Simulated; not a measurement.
# GdFe₂Si₂: which moments are parallel?

GdFe₂Si₂ in the tetragonal space group I4/mmm. Collinear spins, PBE+U. Arrows show the moments; their direction in space is only a way to draw them. Other atoms are drawn small. Thin lines mark a cell that repeats in the calculation.

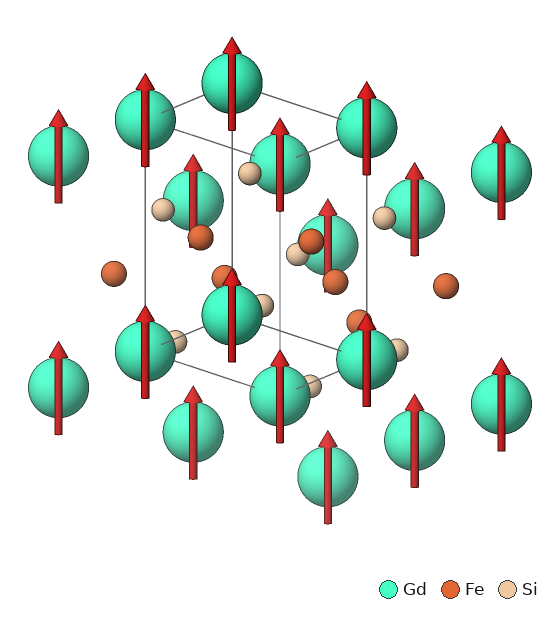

The Gd atoms carry 7.07 μB each, as the program attributes them to the atoms. Weaker moments, up to 0.51 μB on Fe, have no arrow. The cell that ran holds one such atom, so the moments of all Gd atoms are parallel by construction. One run doesn't tell whether another order has a lower energy.

Cost of the run (SCF, PBE+U, spin-polarised, GdFe2Si2, 5 atoms, k-mesh 12×12×12, cutoff 420 eV): 32 s of wall time on 4 threads of Arm Neoverse V2, shared host.
